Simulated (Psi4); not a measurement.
# PBE/aug-cc-pVTZ run of PN (SMILES N#P)

Aim: the vertical singlet–triplet gap of PN at PBE/aug-cc-pVTZ, from 2 runs. 

The results are computed with Psi4 1.11.

2 further runs of the same task are left out: 2 that didn't finish.

**Measured values to compare with.**

NIST CCCBDB quotes, for the gas: dipole moment 2.75 D.

The results are compared with them further down.

## Step 1: The system as given

PN: 2 atoms, total charge 0, spin state singlet. As SMILES, `N#P`. The bond length is the measured one.

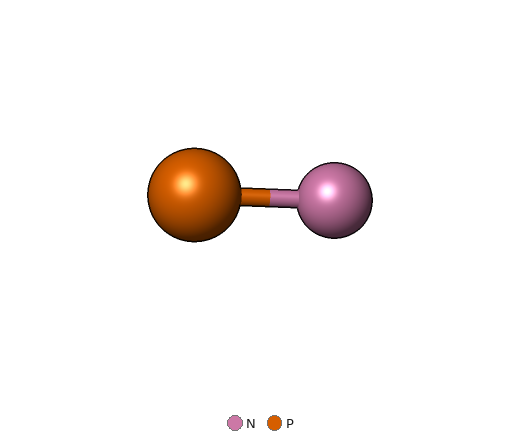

The structure, seen from a chosen angle (nitrogen pink, phosphorus orange).

## Step 2: Energy and forces at PBE/aug-cc-pVTZ

File np.xyz:

```xyz
2
NP
N      0.000000     0.000000     0.000000
P      0.000000     0.000000     1.490866
```

File np.py:

```python
import psi4

psi4.set_memory(1600000000)
psi4.set_num_threads(1)
psi4.core.set_output_file('run.log', False)

with open('np.xyz') as f:
    atoms = ''.join(f.readlines()[2:])
molecule = psi4.geometry('0 1\n' + atoms + 'symmetry c1')

psi4.set_options({
    'puream': True,
    'e_convergence': 1e-09,
    'd_convergence': 1e-08,
    'scf_type': 'pk',
    'dft_radial_points': 99,
    'dft_spherical_points': 590,
})

energy_value, wavefunction = psi4.gradient("pbe/aug-cc-pVTZ", return_wfn=True)
psi4.oeprop(wavefunction, "MULLIKEN_CHARGES", "WIBERG_LOWDIN_INDICES", "DIPOLE")
print('gradient / Eh bohr^-1')
print(energy_value.np.round(6))
print(f'energy = {wavefunction.energy():.10f} Eh')
for k, v in sorted(psi4.core.scalar_variables().items()):
    print(f'{k:45s} {v:18.10f}')
```

Started as:

```bash
$ python np.py
```

run.log:

```text
[...]
  Running in c1 symmetry.
[...]
  Nuclear repulsion =   37.269350243650337
[...]
  Multiplicity = 1
[...]
  Nalpha       = 11
  Nbeta        = 11
[...]
    Number of basis functions: 96
[...]
   @RKS iter   1:  -395.32528484252856    1.53111e-01   1.13698e-02 DIIS/ADIIS
[...]
   @RKS iter  12:  -395.88429750173549   -2.84217e-13   1.01727e-09 DIIS
[...]
    Orbital Energies [Eh]
    ---------------------
    Doubly Occupied:
       1A    -76.375927     2A    -14.024393     3A     -6.357701
       4A     -4.575939     5A     -4.575939     6A     -4.569995
       7A     -0.781052     8A     -0.451282     9A     -0.307367
      10A     -0.307367    11A     -0.285665
[...]
  @RKS Final Energy:  -395.88429750173549
   => Energetics <=
    Nuclear Repulsion Energy =             37.2693502436503366
    One-Electron Energy =                -619.9236572310022666
    Two-Electron Energy =                 216.5734787583530476
    DFT Exchange-Correlation Energy =     -29.8034692727366810
    Empirical Dispersion Energy =           0.0000000000000000
    VV10 Nonlocal Energy =                  0.0000000000000000
    Total Energy =                       -395.8842975017354888
[...]
  -Total Gradient:
     Atom            X                  Y                   Z
    ------   -----------------  -----------------  -----------------
       1        0.000000000000    -0.000000000000     0.017754128456
       2       -0.000000000000     0.000000000000    -0.017754117146
[...]
 Multipole Moments:
 ------------------------------------------------------------------------------------
     Multipole            Electronic (a.u.)      Nuclear  (a.u.)        Total (a.u.)
 ------------------------------------------------------------------------------------
 L = 1.  Multiply by 2.5417464519 to convert [e a0] to [Debye]
 Dipole X            :         -0.0000000            0.0000000           -0.0000000
 Dipole Y            :         -0.0000000            0.0000000           -0.0000000
 Dipole Z            :          1.4731707           -0.4240837            1.0490869
 Magnitude           :                                                    1.0490869
[...]
  Mulliken Charges: (a.u.)
   Center  Symbol    Alpha    Beta     Spin     Total
       1     N     3.75852  3.75852  0.00000 -0.51704
       2     P     7.24148  7.24148  0.00000  0.51704
   Total alpha = 11.00000, Total beta = 11.00000, Total charge = -0.00000
  Wiberg Bond Indices using Orthogonal Lowdin Orbitals:
[...]
```

On the terminal:

```text
gradient / Eh bohr^-1
[[ 0.       -0.        0.017754]
 [-0.        0.       -0.017754]]
energy = -395.8842975017 Eh
CURRENT ENERGY                                   -395.8842975017
CURRENT REFERENCE ENERGY                         -395.8842975017
DD SOLVATION ENERGY                                 0.0000000000
DFT FUNCTIONAL TOTAL ENERGY                      -395.8842975017
DFT TOTAL ENERGY                                 -395.8842975017
DFT VV10 ENERGY                                     0.0000000000
DFT XC ENERGY                                     -29.8034692727
GRID ELECTRONS ALPHA                               10.9999999598
GRID ELECTRONS BETA                                10.9999999598
GRID ELECTRONS TOTAL                               21.9999999197
NUCLEAR REPULSION ENERGY                           37.2693502437
ONE-ELECTRON ENERGY                              -619.9236572310
PCM POLARIZATION ENERGY                             0.0000000000
PE ENERGY                                           0.0000000000
SCF ITERATION ENERGY                             -395.8842975017
SCF ITERATIONS                                     12.0000000000
SCF TOTAL ENERGY                                 -395.8842975017
TWO-ELECTRON ENERGY                               216.5734787584
XC GRID RADIAL POINTS                              99.0000000000
XC GRID SPHERICAL POINTS                          590.0000000000
XC GRID TOTAL POINTS                           114699.0000000000
```

Run time: 13 s. Hardware: 1 thread of Intel Xeon 6975P-C (Granite Rapids), shared host; peak memory 0.87 GiB.

## Step 3: The triplet, same level

File job.dat:

```
memory 1600 MB

molecule {
  0 3
  N      0.000000     0.000000     0.000000
  P      0.000000     0.000000     1.490866
  units angstrom
  symmetry c1
}

set {
  basis aug-cc-pVTZ
  reference uks
  puream true
  e_convergence 1e-09
  d_convergence 1e-08
  scf_type pk
  dft_radial_points 99
  dft_spherical_points 590
  maxiter 200
}

gradient('pbe')
```

Started as:

```bash
$ psi4 -i job.dat -o job.out -n 1
```

job.out:

```text
[...]
  Running in c1 symmetry.
[...]
  Nuclear repulsion =   37.269350243650337
[...]
  Multiplicity = 3
[...]
  Nalpha       = 12
  Nbeta        = 10
[...]
    Number of basis functions: 96
[...]
   @UKS iter   1:  -395.25120297697327    2.27193e-01   1.05465e-02 DIIS/ADIIS
[...]
   @UKS iter  14:  -395.73981331893066   -1.25056e-12   2.57841e-09 DIIS
[...]
   @S^2 Observed:                2.009038956E+00
[...]
    Orbital Energies [Eh]
    ---------------------
    Alpha Occupied:
       1A    -76.397632     2A    -14.059468     3A     -6.373744
       4A     -4.594210     5A     -4.592299     6A     -4.586887
       7A     -0.818682     8A     -0.490200     9A     -0.356603
      10A     -0.330354    11A     -0.329379    12A     -0.149032
    Alpha Virtual:
      13A     -0.143124    14A     -0.014574    15A      0.001819
      16A      0.028443    17A      0.032527    18A      0.053638
      19A      0.090933    20A      0.092824    21A      0.097318
      22A      0.097998    23A      0.098612    24A      0.178064
      25A      0.181045    26A      0.183401    27A      0.252682
[...]
  @UKS Final Energy:  -395.73981331893066
   => Energetics <=
    Nuclear Repulsion Energy =             37.2693502436503366
    One-Electron Energy =                -619.4062239355757811
    Two-Electron Energy =                 216.2085784298811859
    DFT Exchange-Correlation Energy =     -29.8115180568864453
    Empirical Dispersion Energy =           0.0000000000000000
    VV10 Nonlocal Energy =                  0.0000000000000000
    Total Energy =                       -395.7398133189306577
[...]
 Multipole Moments:
 ------------------------------------------------------------------------------------
     Multipole            Electronic (a.u.)      Nuclear  (a.u.)        Total (a.u.)
 ------------------------------------------------------------------------------------
 L = 1.  Multiply by 2.5417464519 to convert [e a0] to [Debye]
 Dipole X            :          0.0000000            0.0000000            0.0000000
 Dipole Y            :          0.0000000            0.0000000            0.0000000
 Dipole Z            :          0.8902826           -0.4240837            0.4661988
 Magnitude           :                                                    0.4661988
[...]
  -Total Gradient:
     Atom            X                  Y                   Z
    ------   -----------------  -----------------  -----------------
       1        0.000000000000    -0.000000000000     0.073497714513
       2        0.000000000001     0.000000000000    -0.073497625123
[...]
```

Wall time 17 s (1 thread of Intel Xeon 6975P-C (Granite Rapids), shared host); peak memory 0.87 GiB.

## Step 4: Results

Level: PBE/aug-cc-pVTZ.

```
                                        quantity          value
                           singlet: total energy  -395.88430 Eh
                          singlet: dipole moment         2.67 D
                            singlet: HOMO energy       -7.77 eV
                            singlet: LUMO energy       -3.38 eV
                          singlet: HOMO–LUMO gap        4.40 eV
               singlet: largest force on an atom     0.913 eV/Å
                           triplet: total energy  -395.73981 Eh
                          triplet: dipole moment         1.18 D
     triplet: HOMO energy (highest over α and β)       -4.06 eV
                                   triplet: ⟨S²⟩          2.009
               triplet: largest force on an atom     3.779 eV/Å
vertical energy of the triplet above the singlet       3.932 eV
```

In words: At this shape the triplet lies 3.93 eV (379 kJ/mol) above the singlet. The largest force (singlet) is 0.91 eV/Å: the shape isn't a stationary point for this species at this level. At PBE/aug-cc-pVTZ: Experiment gives 2.75 D for the dipole moment (NIST CCCBDB), so the computed value is 0.08 D (3 %) too low.
